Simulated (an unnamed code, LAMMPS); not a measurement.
# An extra electron or hole in glassy 68SiO2-14MgO-11ZnO-7BaO (mol %) (75 atoms)

Aim: add and remove one electron in glassy 68SiO2-14MgO-11ZnO-7BaO (mol %) (75 atoms), with atoms held and relaxed, and read trapping energy and localisation.

Method: Kohn-Sham DFT, PBE, PAW (set soft_2), plane waves, in the unnamed code.

## (1) The starting structure

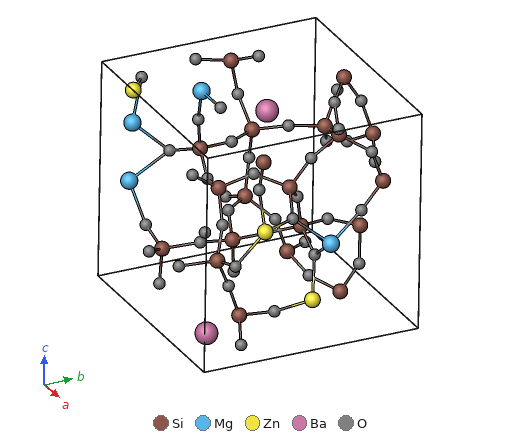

Start, viewed slightly off an axis; silicon brown, magnesium blue, zinc yellow, barium pink, oxygen grey. Bonds to atoms that aren't drawn are left out. Some periodic images of atoms are drawn too.

The cell holds 75 atoms: 19 Si, 4 Mg, 3 Zn, 2 Ba and 47 O. Cell: a = 10.108 Å, b = 10.108 Å, c = 10.108 Å, α = 90.0°, β = 90.0°, γ = 90.0°. 75 atoms (19 Si, 4 Mg, 3 Zn, 2 Ba, 47 O) placed at random at 2.98 g/cm³, melted at 4000 K for 10 ps at fixed volume with the Morse and Coulomb pair potential with partial charges (Pedone, Malavasi, Menziani, Cormack and Segre, J. Phys. Chem. B 110, 11780 (2006)). Quenched from 4000 K to 300 K at 25 K/ps and fixed volume, held 5 ps, then minimised at fixed cell.

What the set-up can't give: The quench rate of 25 K/ps far exceeds what a furnace or splat quench reaches, so expect more defects and frozen-in strain than in a real sample. The starting topology of bonds comes from the classical model, and needn't be the one that DFT or experiment would give. The Brillouin zone is sampled at Γ only, in a cell whose shortest periodic width is 10 Å. No spin–orbit coupling is included, so levels derived from the heavy atoms are approximate.

## (2) Single point at the start

The forces at the start show how far the geometry lies from a minimum of this functional.

Contents of input.yaml:

```yaml
crystal:
  lattice:
    - [10.1084, 0.0, 0.0]
    - [0.0, 10.1084, 0.0]
    - [0.0, 0.0, 10.1084]
  atoms:
    - { symbol: Si, position: [0.27594, 0.32888, 0.65238] }
    - { symbol: Si, position: [0.2894, 0.90481, 0.64454] }
    - { symbol: Si, position: [0.17283, 0.62327, 0.63268] }
    - { symbol: Si, position: [0.25794, 0.75394, 0.07584] }
    - { symbol: Si, position: [0.56863, 0.98989, 0.71779] }
    - { symbol: Si, position: [0.8083, 0.70997, 0.87766] }
    - { symbol: Si, position: [0.70713, 0.3077, 0.07152] }
    - { symbol: Si, position: [0.33244, 0.13024, 0.24994] }
    - { symbol: Si, position: [0.56732, 0.93806, 0.29865] }
    - { symbol: Si, position: [0.85806, 0.89485, 0.64651] }
    - { symbol: Si, position: [0.56546, 0.27267, 0.60946] }
    - { symbol: Si, position: [0.3948, 0.42751, 0.25893] }
    - { symbol: Si, position: [0.72769, 0.52366, 0.63387] }
    - { symbol: Si, position: [0.06284, 0.5745, 0.91516] }
    - { symbol: Si, position: [0.60681, 0.64055, 0.37596] }
    - { symbol: Si, position: [0.16093, 0.60061, 0.32135] }
    - { symbol: Si, position: [0.96695, 0.27849, 0.90887] }
    - { symbol: Si, position: [0.7402, 0.18426, 0.36688] }
    - { symbol: Si, position: [0.55688, 0.85523, 0.00264] }
    - { symbol: Mg, position: [0.38996, 0.27322, 0.98269] }
    - { symbol: Mg, position: [0.08533, 0.10558, 0.73216] }
    - { symbol: Mg, position: [0.08564, 0.09528, 0.46326] }
    - { symbol: Mg, position: [0.90831, 0.63018, 0.42977] }
    - { symbol: Zn, position: [0.85249, 0.57634, 0.15411] }
    - { symbol: Zn, position: [0.21869, 0.03971, 0.95774] }
    - { symbol: Zn, position: [0.94608, 0.30227, 0.56881] }
    - { symbol: Ba, position: [0.48456, 0.53444, 0.87921] }
    - { symbol: Ba, position: [0.9644, 0.02588, 0.16159] }
    - { symbol: O, position: [0.1264, 0.63424, 0.47864] }
    - { symbol: O, position: [0.74785, 0.63541, 0.30545] }
    - { symbol: O, position: [0.85432, 0.47689, 0.55372] }
    - { symbol: O, position: [0.50723, 0.52696, 0.31937] }
    - { symbol: O, position: [0.84566, 0.24913, 0.00753] }
    - { symbol: O, position: [0.19056, 0.63901, 0.98078] }
    - { symbol: O, position: [0.3324, 0.12063, 0.08925] }
    - { symbol: O, position: [0.43293, 0.01864, 0.30549] }
    - { symbol: O, position: [0.06504, 0.15533, 0.92528] }
    - { symbol: O, position: [0.556, 0.7907, 0.35461] }
    - { symbol: O, position: [0.17236, 0.88083, 0.05529] }
    - { symbol: O, position: [0.72635, 0.46283, 0.06638] }
    - { symbol: O, position: [0.38345, 0.44212, 0.10295] }
    - { symbol: O, position: [0.95093, 0.01737, 0.6276] }
    - { symbol: O, position: [0.70305, 0.93369, 0.65775] }
    - { symbol: O, position: [0.14756, 0.25037, 0.60048] }
    - { symbol: O, position: [0.63561, 0.60699, 0.53116] }
    - { symbol: O, position: [0.5829, 0.26598, 0.99353] }
    - { symbol: O, position: [0.87316, 0.83267, 0.80165] }
    - { symbol: O, position: [0.25378, 0.48693, 0.64133] }
    - { symbol: O, position: [0.23827, 0.98549, 0.77351] }
    - { symbol: O, position: [0.65395, 0.24883, 0.48076] }
    - { symbol: O, position: [0.92518, 0.64837, 0.96942] }
    - { symbol: O, position: [0.89374, 0.19202, 0.40685] }
    - { symbol: O, position: [0.41235, 0.29634, 0.57891] }
    - { symbol: O, position: [0.25554, 0.47624, 0.32385] }
    - { symbol: O, position: [0.18398, 0.12674, 0.29569] }
    - { symbol: O, position: [0.68996, 0.02968, 0.35017] }
    - { symbol: O, position: [0.20686, 0.95472, 0.52624] }
    - { symbol: O, position: [0.88344, 0.78297, 0.54388] }
    - { symbol: O, position: [0.24012, 0.70508, 0.22775] }
    - { symbol: O, position: [0.54896, 0.94197, 0.87074] }
    - { symbol: O, position: [0.30594, 0.30265, 0.8059] }
    - { symbol: O, position: [0.41389, 0.77914, 0.02863] }
    - { symbol: O, position: [0.07017, 0.60522, 0.75664] }
    - { symbol: O, position: [0.40463, 0.27165, 0.2832] }
    - { symbol: O, position: [0.62804, 0.40406, 0.67715] }
    - { symbol: O, position: [0.67763, 0.75192, 0.9609] }
    - { symbol: O, position: [0.44523, 0.93151, 0.63798] }
    - { symbol: O, position: [0.01771, 0.5819, 0.25912] }
    - { symbol: O, position: [0.92322, 0.28206, 0.75978] }
    - { symbol: O, position: [0.75788, 0.60644, 0.7668] }
    - { symbol: O, position: [0.0357, 0.42148, 0.94136] }
    - { symbol: O, position: [0.71581, 0.25134, 0.2243] }
    - { symbol: O, position: [0.57259, 0.1453, 0.69929] }
    - { symbol: O, position: [0.59873, 0.92046, 0.13782] }
    - { symbol: O, position: [0.26425, 0.74668, 0.6673] }
kpoints:
  mp_grid: { grid: [1, 1, 1] }
hamiltonian:
  xc: pbe
scf:
  occupations: { method: fixed }
output:
  forces: true
```

Command:

```bash
$ dft run input.yaml --threads 4 --pin off --max-ram 8192MiB --backend cpu --events-out ev --progress --plain --runs-dir out
```

Numbers of over 12 decimals in the logs are rounded to 6 here.

Output:

```text
[...]
Pseudopotentials: kind: paw
Pseudopotential: Si, paw, valence charge 4, recommended cutoff 420 eV (normal), Si.paw
Pseudopotential: Mg, paw, valence charge 10, recommended cutoff 420 eV (normal), Mg.paw
Pseudopotential: Zn, paw, valence charge 12, recommended cutoff 420 eV (normal), Zn.paw
Pseudopotential: Ba, paw, valence charge 10, recommended cutoff 420 eV (normal), Ba.paw
Pseudopotential: O, paw, valence charge 6, recommended cutoff 420 eV (normal), O.paw
[... 5 lines on functional and potentials left out ...]
Crystal: 75 atoms, lattice volume = 1032.874 Å³
Basis set: ecut = 420 eV, 20197 PW (Γ), exchange–correlation on 144×144×144 points (8 copies of the dense FFT grid, shifted against one another)
Bands: 302, of which v1, the nominal top of the filled ones, is band 227 counted from 1 (226 counted from 0)
Symmetry: 1 space group operations
Space group: P1 (ITA 1), of the structure as read, at distance tolerance 1.0e-4 Å
k-points: 1
[... 11 lines on functional and potentials left out ...]
Initial density: superposition of atomic densities (neutral atoms: chi_scale 0, normalization atom), corrected by the library's trained network
Initial wavefunctions: pseudopotential atomic-orbital guess
[...]
SCF iter   1: F=—  HF=-68377.390556 eV  |F-HF|=—  |Δ(HF+E_count)|=         —  Δρ=2.16e-3  dr2=8.23e-2  ethr=1.77e-3  ⟨swp⟩=5.0  Hψ=1052  notcnv=0  defer=73
preconditioner: auto → Resta (q_TF=auto, 2.379 Å⁻¹)  ε∞=3.3  [insulator: Δε(μ)=3.187 eV  Ē_g=15.446 eV  n_scr=250 (ndim 8)  ℏωp=23.6 eV  f_vac=0.150  ε∞_Penn≈3.3]
SCF iter   2: F=—  HF=-68377.382407 eV  |F-HF|=—  |Δ(HF+E_count)|=   8.15e-3  Δρ=1.14e-3  dr2=1.95e-2  ethr=1.81e-5  ⟨swp⟩=3.0  Hψ=535  notcnv=0  defer=73
SCF iter   3: F=—  HF=-68377.382086 eV  |F-HF|=—  |Δ(HF+E_count)|=   3.21e-4  Δρ=5.05e-4  dr2=5.19e-3  ethr=4.29e-6  ⟨swp⟩=3.0  Hψ=413  notcnv=0  defer=66
automatic band count: iteration 3 solves 295 bands in place of 302: the levels show a gap, and the empty bands left out lie too high to hold charge; the band table lists the bands solved (type scf.n_extra_bands for more)
SCF iter   4: F=—  HF=-68377.381525 eV  |F-HF|=—  |Δ(HF+E_count)|=   5.60e-4  Δρ=1.82e-4  dr2=4.48e-4  ethr=1.14e-6  ⟨swp⟩=2.0  Hψ=403  notcnv=0  defer=66
SCF iter   5: F=—  HF=-68377.381559 eV  |F-HF|=—  |Δ(HF+E_count)|=   3.33e-5  Δρ=1.25e-4  dr2=1.30e-4  ethr=9.86e-8  ⟨swp⟩=2.0  Hψ=459  notcnv=0  defer=66
SCF iter   6: F=—  HF=-68377.381566 eV  |F-HF|=—  |Δ(HF+E_count)|=   7.30e-6  Δρ=3.69e-5  dr2=1.30e-5  ethr=2.85e-8  ⟨swp⟩=2.0  Hψ=380  notcnv=0  defer=65
SCF iter   7: F=—  HF=-68377.382870 eV  |F-HF|=—  |Δ(HF+E_count)|=   1.30e-3  Δρ=1.70e-5  dr2=3.00e-6  ethr=2.86e-9  ⟨swp⟩=2.0  Hψ=522  notcnv=0  defer=64
SCF iter   8: F=—  HF=-68377.382872 eV  |F-HF|=—  |Δ(HF+E_count)|=   2.11e-6  Δρ=7.38e-6  dr2=5.71e-7  ethr=6.61e-10  ⟨swp⟩=2.0  Hψ=411  notcnv=0  defer=64
SCF iter   9: F=-68377.382873 eV  HF=-68377.382873 eV  |F-HF|=4.02e-8  |Δ(HF+E_count)|=   4.50e-7  Δρ=2.61e-6  dr2=6.68e-8  ethr=2.20e-11  ⟨swp⟩=3.0  Hψ=987  notcnv=0
SCF 1 converged in 9 iterations: F = -68377.382873 eV  dr2 = 6.68e-8
[...]
SCF converged after 9 iterations
Free energy (F): -68377.382873 eV
Harris-Foulkes:  -68377.382873 eV  (|F-HF|=4.02e-8)
Internal energy: -68377.382873 eV  (E = F + TS)
E sigma→0 (E₀):  -68377.382873 eV
Fermi energy:    4.311118 eV
--- Per-component energies (eV) ---
[...]
Σ components = -68377.382873   (vs F -68377.382873, Δ=0.00e0)
--- Forces (eV/Å), atoms counted from 1 ---
  atom   1  Si     0.32166009     0.34419526     1.58002731
  atom   2  Si    -0.82873743     0.53844858     0.79140012
  atom   3  Si     0.31060224    -0.20941098     0.78386297
  atom   4  Si    -0.17300849    -0.53346830     0.34800992
[...]
atom  75  O      0.92581489    -0.61281922     0.44260799
  max |Σ_I F_I| component: 1.33e-4 eV/Å
```

Wall time 14 s (4 threads of Intel Xeon Platinum 8488C (Sapphire Rapids), shared host); peak memory 1.4 GiB.

The r.m.s. force at the start is 0.85 eV/Å.

## (3) Relaxation

With the cell held, the atoms are moved downhill towards a nearby minimum.

Contents of input.yaml:

```yaml
crystal:
  lattice:
    - [10.1084, 0.0, 0.0]
    - [0.0, 10.1084, 0.0]
    - [0.0, 0.0, 10.1084]
  atoms:
    [... the 75 atom lines of step 2 ...]
kpoints:
  mp_grid: { grid: [1, 1, 1] }
hamiltonian:
  xc: pbe
scf:
  occupations: { method: fixed }
output:
  forces: true
relax:
  f_tol: 0.05
  max_steps: 120
```

Output:

```text
[...]
Crystal: 75 atoms, lattice volume = 1032.874 Å³
Basis set: ecut = 420 eV, 20197 PW (Γ), exchange–correlation on 144×144×144 points (8 copies of the dense FFT grid, shifted against one another)
Bands: 302, of which v1, the nominal top of the filled ones, is band 227 counted from 1 (226 counted from 0)
Symmetry: 1 space group operations
[...]
k-points: 1
[...]
SCF iter   1: F=—  HF=-68377.390556 eV  |F-HF|=—  |Δ(HF+E_count)|=         —  Δρ=2.16e-3  dr2=8.23e-2  ethr=1.77e-3  ⟨swp⟩=5.0  Hψ=1052  notcnv=0  defer=73
[...]
SCF iter   6: F=-68377.382865 eV  HF=-68377.382866 eV  |F-HF|=1.07e-6  |Δ(HF+E_count)|=   1.18e-5  Δρ=3.70e-5  dr2=1.30e-5  ethr=1.38e-8  ⟨swp⟩=3.0  Hψ=949  notcnv=0
SCF 1 converged in 6 iterations: F = -68377.382865 eV  dr2 = 1.30e-5
[...]
relax step   1: F+E_penalty+E_count = -68377.38286493 eV  Δ(F+E_penalty+E_count) = +0.000e0 eV  max|allowed force component| = 2.689e0 eV/Å  Δτ_max = 0.0000 Å  (6 SCF iters, dr2 threshold 6.25e-5 eV, accepted)
[... from here on, the SCF cycles and remarks between the steps are left out ...]
relax step   2: F+E_penalty+E_count = -68379.16829197 eV  Δ(F+E_penalty+E_count) = -1.785e0 eV  max|allowed force component| = 1.571e0 eV/Å  Δτ_max = 0.1950 Å  (6 SCF iters, dr2 threshold 1.00e-4 eV, accepted)
relax step   3: F+E_penalty+E_count = -68380.44121262 eV  Δ(F+E_penalty+E_count) = -1.273e0 eV  max|allowed force component| = 8.375e-1 eV/Å  Δτ_max = 0.1978 Å  (7 SCF iters, dr2 threshold 1.00e-4 eV, accepted)
relax step   4: F+E_penalty+E_count = -68380.68225377 eV  Δ(F+E_penalty+E_count) = -2.410e-1 eV  max|allowed force component| = 1.095e0 eV/Å  Δτ_max = 0.2000 Å  (8 SCF iters, dr2 threshold 1.00e-4 eV, accepted)
relax step   5: F+E_penalty+E_count = -68380.89407260 eV  Δ(F+E_penalty+E_count) = -2.118e-1 eV  max|allowed force component| = 4.878e-1 eV/Å  Δτ_max = 0.2000 Å  (7 SCF iters, dr2 threshold 1.00e-4 eV, accepted)
relax step   6: F+E_penalty+E_count = -68380.96093987 eV  Δ(F+E_penalty+E_count) = -6.687e-2 eV  max|allowed force component| = 2.329e-1 eV/Å  Δτ_max = 0.1423 Å  (6 SCF iters, dr2 threshold 4.72e-5 eV, accepted)
relax step   7: F+E_penalty+E_count = -68380.97314906 eV  Δ(F+E_penalty+E_count) = -1.221e-2 eV  max|allowed force component| = 1.206e-1 eV/Å  Δτ_max = 0.0289 Å  (5 SCF iters, dr2 threshold 1.08e-5 eV, accepted)
relax step   8: F+E_penalty+E_count = -68380.95672743 eV  Δ(F+E_penalty+E_count) = +1.642e-2 eV  max|allowed force component| = 4.117e-1 eV/Å  Δτ_max = 0.1065 Å  (7 SCF iters, dr2 threshold 3.31e-6 eV, rejected (line search))
relax step   9: F+E_penalty+E_count = -68380.98777525 eV  Δ(F+E_penalty+E_count) = -1.463e-2 eV  max|allowed force component| = 8.170e-2 eV/Å  Δτ_max = 0.0520 Å  (9 SCF iters, accepted)
relax step  10: F+E_penalty+E_count = -68380.98488070 eV  Δ(F+E_penalty+E_count) = +2.895e-3 eV  max|allowed force component| = 1.523e-1 eV/Å  Δτ_max = 0.0510 Å  (9 SCF iters, rejected (line search))
relax step  11: F+E_penalty+E_count = -68380.99268889 eV  Δ(F+E_penalty+E_count) = -4.914e-3 eV  max|allowed force component| = 5.086e-2 eV/Å  Δτ_max = 0.0255 Å  (8 SCF iters, accepted)
relax step  12: F+E_penalty+E_count = -68380.99184071 eV  Δ(F+E_penalty+E_count) = +8.482e-4 eV  max|allowed force component| = 1.239e-1 eV/Å  Δτ_max = 0.0302 Å  (8 SCF iters, rejected (line search))
relax step  13: F+E_penalty+E_count = -68380.99419274 eV  Δ(F+E_penalty+E_count) = -1.504e-3 eV  max|allowed force component| = 3.017e-2 eV/Å  Δτ_max = 0.0148 Å  (8 SCF iters, accepted)
SCF converged after 8 iterations
Free energy (F): -68380.994193 eV
[...]
Internal energy: -68380.994193 eV  (E = F + TS)
E sigma→0 (E₀):  -68380.994193 eV
Fermi energy:    4.114856 eV
[...]
Σ components = -68380.994193   (vs F -68380.994193, Δ=0.00e0)
--- Forces (eV/Å), atoms counted from 1 ---
  atom   1  Si    -0.00117178    -0.00009611    -0.00536796
  atom   2  Si     0.00271887     0.00090419     0.00265627
  atom   3  Si    -0.00903950    -0.00004883     0.00125604
  atom   4  Si    -0.00923255     0.01400386     0.00753432
[...]
atom  75  O      0.00751009    -0.00361386    -0.00213692
  max |Σ_I F_I| component: 2.51e-5 eV/Å
--- Relaxed structure (13 steps of the walk, 10 accepted, 0 SCFs on fresh bases) ---
  F+E_penalty+E_count = -68380.99419274 eV   max|allowed force component| = 3.017e-2 eV/Å
  atoms:
    - { symbol: Si, position: [0.281970, 0.322181, 0.662923] }
    - { symbol: Si, position: [0.280856, 0.904470, 0.643163] }
    - { symbol: Si, position: [0.186467, 0.618409, 0.632363] }
    - { symbol: Si, position: [0.252234, 0.752984, 0.077206] }
[...]
- { symbol: O, position: [0.279424, 0.741440, 0.674337] }
```

The job ended after 82 s (4 threads; peak memory 1.4 GiB; 4.7 min of CPU time).

The relaxation converged after 13 steps, 3.61 eV below its start, with a largest force component of 0.030 eV/Å.

(Continued in part 2 of 4.)

[Logs are printed without paths, hosts, clocks, repeated set-up lines and the standing remarks that a program may print on its own settings, such as how far it seeks lower states.]

[Hosts, paths, dates, database ids (printed as entryN), source tags and the programs' standing remarks are cut or masked in the printed files.]
